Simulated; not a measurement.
**BSiH (singlet): one geometry, many settings at distance Si1–B2 = 5.519 Å**

Aim: run BSiH (singlet) at one geometry under a spread of methods and options, and see what each costs and gives.

Program: an electronic-structure code, Gaussian basis. Level of theory: the settings change from run to run. These are calculated values, not measurements.

24 further runs of the same task are left out: 3 for a known fault of the program, 15 that didn't finish, 6 set aside as unsound or not needed.

## Step 1: The geometry

The geometry derives from a PBE0/def2-TZVP stationary point (not a proven minimum). One bond is set to the value named and the two fragments are kept rigid.

3 atoms, charge 0, spin multiplicity 1.

Atoms are counted from 1 here; the program's logs count them from 0.

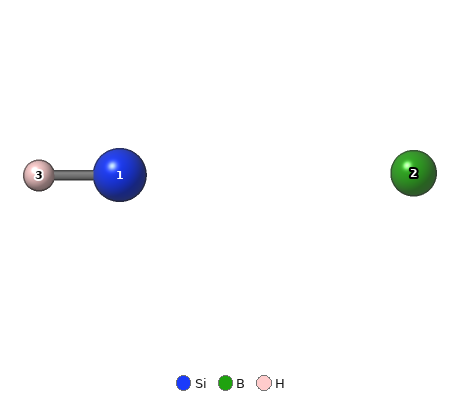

The geometry (silicon blue, boron green, hydrogen pink); atoms are numbered from 1 in the order of the file.

## Step 2: MP2 on UHF/6-31G

Input file in.yaml:

```yaml
crystal:
  periodic: [false, false, false]
  atoms:
    - {symbol: Si, position_ang: [0.000000, 0.000000, 1.334378]}
    - {symbol: B, position_ang: [0.000000, 0.000000, -4.184622]}
    - {symbol: H, position_ang: [0.000000, 0.000000, 2.850243]}
basis:
  gaussian: {orbitals: 6-31G}
magnetization: {spin_polarized: true, initial_magnetization: 0}
hamiltonian: {pseudopotentials: {relativity: scalar}}
correlation: {method: mp2, electrons: valence}
accuracy: high
```

Run with:

```console
> dft run in.yaml --threads 1 --pin off --events-out ev --progress --plain --max-ram 2393MiB
```

The program printed:

```text
Functional definition: HF
  name "HF"
  cite "Fock, Z. Phys. 61, 126 (1930) doi:10.1007/BF01340294"
  parent pbe
  exchange = exact_x
  correlation = 0
483 factors; integrals over basis functions are off by at most 3.8e-9 eV
mean field evaluation 1: about -8550.2423 eV, gradient 7.9e0 eV
mean field evaluation 2: about -8550.2430 eV, gradient 7.8e0 eV
mean field evaluation 4: about -8552.3484 eV, gradient 3.6e0 eV
mean field evaluation 8: about -8553.0239 eV, gradient 2.4e-1 eV
mean field evaluation 16: about -8553.0242 eV, gradient 1.9e-3 eV
mean field evaluation 32: about -8553.0972 eV, gradient 7.3e-1 eV
mean field evaluation 64: about -8556.9861 eV, gradient 2.5e-2 eV
mean field evaluation 96: about -8552.7581 eV, gradient 2.4e0 eV
mean field evaluation 128: about -8556.9891 eV, gradient 1.7e-4 eV
mean field evaluation 160: about -8556.5434 eV, gradient 5.3e0 eV
mean field evaluation 192: about -8556.9887 eV, gradient 3.1e-2 eV
mean field evaluation 224: about -8556.9834 eV, gradient 1.4e-1 eV
mean field evaluation 256: about -8556.9866 eV, gradient 2.3e-8 eV
mean field evaluation 288: about -8556.9847 eV, gradient 4.1e-1 eV
mean field evaluation 320: about -8556.9866 eV, gradient 2.1e-8 eV
mean field evaluation 352: about -8556.9891 eV, gradient 1.3e-8 eV
mean field -8556.98912761 eV, -314.4635503042 hartree, gradient 1.3e-8 eV, S^2 1.003650; 22 other end points of the search recorded, 0 dependent functions left out
6 core orbitals not correlated: weight in the atoms' cores, before any rotation towards them, 1.000 or more for the frozen orbitals, at most 0.000 for the correlated occupied ones
reference -8556.98912761 eV, -314.4635503042 hartree; 4, 4 occupied and 14, 14 virtual orbitals, 483 factors
second order -1.42980255 eV of doubles, -0.00000000 eV of singles
Total energy: -8558.41893017 eV, -314.5160945789 hartree
Relativity: scalar
```

It took 1.1 s on 1 thread of Arm Neoverse V1, shared host.

From the report: ⟨S²⟩ of the determinant 1.004 (pure singlet: 0.00). The determinant is far from a pure spin state, so its energy mixes those of several spin states (harmless only where they are near-degenerate, as at dissociation).

## Step 3: MP2 on UHF/6-31G

in.yaml: that of step 2 with these lines changed.

```diff
@@ -9,4 +9,2 @@
 magnetization: {spin_polarized: true, initial_magnetization: 0}
-hamiltonian: {pseudopotentials: {relativity: scalar}}
-correlation: {method: mp2, electrons: valence}
-accuracy: high
+correlation: {method: mp2, electrons: outside_noble_gas}
```

The command is unchanged.

The program printed, cut to the lines that bear on the results:

```text
Functional definition: HF
  name "HF"
  cite "Fock, Z. Phys. 61, 126 (1930) doi:10.1007/BF01340294"
  parent pbe
[...]
298 factors; integrals over basis functions are off by at most 2.6e-4 eV
[...]
mean field -8541.97109956 eV, -313.9116479528 hartree, gradient 2.2e-6 eV, S^2 1.003673; 23 other end points of the search recorded, 0 dependent functions left out
6 core orbitals not correlated: weight in the atoms' cores, before any rotation towards them, 1.000 or more for the frozen orbitals, at most 0.000 for the correlated occupied ones
reference -8541.97109956 eV, -313.9116479528 hartree; 4, 4 occupied and 14, 14 virtual orbitals, 298 factors
second order -1.42980886 eV of doubles, -0.00000000 eV of singles
Total energy: -8543.40090842 eV, -313.9641924592 hartree
```

Run time: 0.84 s. Hardware: 1 thread of Arm Neoverse V1, shared host.

From the report: ⟨S²⟩ of the determinant 1.004 (pure singlet: 0.00). The determinant is far from a pure spin state, so its energy mixes those of several spin states (harmless only where they are near-degenerate, as at dissociation).

## Step 4: BCCD(T) on RHF/6-31G

in.yaml: that of step 3 with these lines changed.

```diff
@@ -8,3 +8,4 @@
   gaussian: {orbitals: 6-31G}
-magnetization: {spin_polarized: true, initial_magnetization: 0}
-correlation: {method: mp2, electrons: outside_noble_gas}
+magnetization: {spin_polarized: false}
+correlation: {method: bccd_t, electrons: outside_noble_gas}
+scf: {lower_state_search: off}
```

Same command.

The program printed, cut to the lines that bear on the results:

```text
Functional definition: HF
  name "HF"
  cite "Fock, Z. Phys. 61, 126 (1930) doi:10.1007/BF01340294"
  parent pbe
[...]
298 factors; integrals over basis functions are off by at most 2.6e-4 eV
[...]
mean field -8538.00935920 eV, -313.7660566801 hartree, gradient 3.2e-6 eV, S^2 0.000000; 0 other end points of the search recorded, 0 dependent functions left out
6 core orbitals not correlated: weight in the atoms' cores, before any rotation towards them, 1.000 or more for the frozen orbitals, at most 0.000 for the correlated occupied ones
reference -8538.00935920 eV, -313.7660566801 hartree; 4, 4 occupied and 14, 14 virtual orbitals, 298 factors
second order -4.78846930 eV of doubles, -0.00000000 eV of singles
cycle   1  -3.21534322 eV  change    -1.2e0 eV  update   1.7e-1
[...]
cycle  24  -6.14613920 eV  change    1.2e-6 eV  update   4.7e-7
perturbative correction -0.28678545 eV, -0.0105391708 hartree
WARN: these amplitudes may be one of several solutions (largest doubles amplitude 0.95, level shift 8.69 eV)
Total energy: -8544.44228385 eV, -314.0024623004 hartree
Checks for a lower state left out: stability, starts, cluster_reference, orbital_swaps, neighbouring_geometries, increment
```

Run time: 0.39 s. Hardware: 1 thread of Arm Neoverse V1, shared host.

From the report: correlation -6.4329 eV; largest double amplitude 0.95. The report flags that the cluster equations may have other roots.

## Step 5: MRCISD+Q(relaxed)(4,8)/6-31G

in.yaml: that of step 4 with these lines changed.

```diff
@@ -8,4 +8,2 @@
   gaussian: {orbitals: 6-31G}
-magnetization: {spin_polarized: false}
-correlation: {method: bccd_t, electrons: outside_noble_gas}
-scf: {lower_state_search: off}
+correlation: {method: fic_mrcisd_q_relaxed, electrons: valence, active_space: {window: {electrons: 4, orbitals: 8}, states: [{multiplicity: 1, weights: [1, 0.5]}, {multiplicity: 3, weights: [1]}]}}
```

The command is unchanged.

The program printed, cut to the lines that bear on the results:

```text
Functional definition: HF
  name "HF"
  cite "Fock, Z. Phys. 61, 126 (1930) doi:10.1007/BF01340294"
  parent pbe
[...]
482 factors; integrals over basis functions are off by at most 1.4e-7 eV
[...]
mean field -8538.01348794 eV, -313.7662084084 hartree, gradient 3.1e-6 eV, S^2 0.000000; 17 other end points of the search recorded, 0 dependent functions left out; unrestricted orbitals would lower it
reference -8538.00937660 eV, -313.7660573195 hartree; 10, 10 occupied and 14, 14 virtual orbitals, 482 factors
state -8543.09953622 eV, -313.9531172352 hartree
state -8543.09715658 eV, -313.9530297851 hartree
contracted CI cycle   1: correlation 0.00000000 eV, 0.0000000000 hartree, residual 6.34e0 eV
contracted CI cycle   2: correlation -1.16969775 eV, -0.0429855993 hartree, residual 1.06e0 eV
contracted CI cycle   3: correlation -1.21094587 eV, -0.0445014400 hartree, residual 2.93e-1 eV
[...]
contracted CI cycle   4: correlation -1.73985042 eV, -0.0639383238 hartree, residual 1.15e-1 eV
contracted CI cycle   5: correlation -1.74025790 eV, -0.0639532981 hartree, residual 3.13e-2 eV
contracted CI cycle   6: correlation -1.74028794 eV, -0.0639544023 hartree, residual 8.34e-3 eV
contracted CI cycle   7: correlation -1.74029057 eV, -0.0639544989 hartree, residual 3.11e-3 eV
contracted CI cycle   8: correlation -1.74029099 eV, -0.0639545142 hartree, residual 1.27e-3 eV
state -8542.53354982 eV, -313.9323176188 hartree; corrected -8544.40670269 eV, -314.0011547171 hartree
state -8542.53149873 eV, -313.9322422426 hartree; corrected -8544.40678185 eV, -314.0011576260 hartree
state -8542.52907911 eV, -313.9321533233 hartree; corrected -8544.40443358 eV, -314.0010713289 hartree
state -8542.53148426 eV, -313.9322417109 hartree; corrected -8544.40673213 eV, -314.0011557989 hartree
WARN: the results are in doubt because another end's mean lies 0.568 eV lower, and its corrected mean 0.035 eV higher
Total energy: -8544.40629231 eV, -314.0011396357 hartree
In doubt: another end's mean lies 0.568 eV lower, and its corrected mean 0.035 eV higher
```

Wall time 26 s (1 thread of Arm Neoverse V1, shared host).

From the report: 192 determinants; active occupations (of the averaged states) 1.94, 1.00, 0.80, 0.20, 0.04, 0.01, 0.01, 0.00. Mind the lines of doubt at the end of the log.

## Step 6: CCSDT on UHF/6-31G

Input file in.yaml:

```yaml
crystal:
  periodic: [false, false, false]
  atoms:
    - {symbol: Si, position_ang: [0.000000, 0.000000, 1.334378]}
    - {symbol: B, position_ang: [0.000000, 0.000000, -4.184622]}
    - {symbol: H, position_ang: [0.000000, 0.000000, 2.850243]}
basis:
  gaussian: {orbitals: 6-31G}
magnetization: {spin_polarized: true, initial_magnetization: 0}
correlation: {method: ccsdt, electrons: all}
```

The command is unchanged.

The program printed, cut to the lines that bear on the results:

```text
Functional definition: HF
  name "HF"
  cite "Fock, Z. Phys. 61, 126 (1930) doi:10.1007/BF01340294"
  parent pbe
[...]
482 factors; integrals over basis functions are off by at most 1.4e-7 eV
[...]
mean field -8541.97112175 eV, -313.9116487684 hartree, gradient 2.4e-6 eV, S^2 1.003673; 33 other end points of the search recorded, 0 dependent functions left out
determinant -8541.97112175 eV, -313.9116487684 hartree, with singles and doubles -8544.44089727 eV, -314.0024113446 hartree
determinant -8541.96861604 eV, -313.9115566853 hartree, with singles and doubles -8544.43845318 eV, -314.0023215258 hartree
determinant -8541.95965612 eV, -313.9112274141 hartree, with singles and doubles -8544.43248194 eV, -314.0021020868 hartree
determinant -8539.72131757 eV, -313.8289699898 hartree, with singles and doubles -8542.48981949 eV, -313.9307105589 hartree
[...]
determinant -8538.62655169 eV, -313.7887380855 hartree, with singles and doubles -8541.07102109 eV, -313.8785706792 hartree
determinant -8541.97112175 eV, -313.9116487684 hartree, with singles and doubles -8544.44084783 eV, -314.0024095278 hartree
determinant -8541.96861604 eV, -313.9115566853 hartree, with singles and doubles -8544.43840518 eV, -314.0023197620 hartree
determinant -8541.95965612 eV, -313.9112274141 hartree, with singles and doubles -8544.43244188 eV, -314.0021006147 hartree
determinant -8538.00937660 eV, -313.7660573195 hartree, with singles and doubles -8543.30666726 eV, -313.9607291605 hartree
reference -8541.97112175 eV, -313.9116487684 hartree; 10, 10 occupied and 14, 14 virtual orbitals, 482 factors
second order -1.56022137 eV of doubles, -0.00000000 eV of singles
cycle   1  -2.07354217 eV  change   -5.1e-1 eV  update   8.0e-2
[...]
cycle  33  -2.49964451 eV  change    1.0e-7 eV  update   2.4e-6
Total energy: -8544.47076626 eV, -314.0035090099 hartree
```

Run time: 20 s. Hardware: 1 thread of Arm Neoverse V1, shared host.

From the report: ⟨S²⟩ of the determinant 1.004 (pure singlet: 0.00); correlation -2.4996 eV; T1 0.005; largest double amplitude 0.15. The determinant is far from a pure spin state, so its energy mixes those of several spin states (harmless only where they are near-degenerate, as at dissociation).

## Step 7: The runs in one table

Where basis and cores are those of an earlier FCI/6-31G run (-8544.3509 eV), and the state is the same kind, the miss against it is given. † marks a result that the program doubts.

```tsv
level	correlated	functions	energy (eV)	from FCI (meV)	time
MP2 on UHF/6-31G (relativity set)	valence	24	-8558.4189		1.1 s
MP2 on UHF/6-31G	outside noble gas	24	-8543.4009	950.0	0.84 s
BCCD(T) on RHF/6-31G †	outside noble gas	24	-8544.4423	-91.4	0.39 s
MRCISD+Q(relaxed)(4,8)/6-31G (mean of several states) †	valence	24	-8544.4063		26 s
CCSDT on UHF/6-31G	all	24	-8544.4708		20 s
```

## Step 8: What came out

| quantity | value |
| --- | --- |
| runs | 5 |
| quickest | BCCD(T) on RHF/6-31G †, 0.39 s |
| slowest | MRCISD+Q(relaxed)(4,8)/6-31G (mean of several states) †, 26 s |

What this shows: Total energies in different bases, with other cores or another treatment of relativity can't be set against each other. MRCISD+Q(relaxed)(4,8)/6-31G (mean of several states) † took 65 times as long as BCCD(T) on RHF/6-31G †; the jobs differ in more than the method. Among the correlated runs with a miss given, it spans -91 to +950 meV.
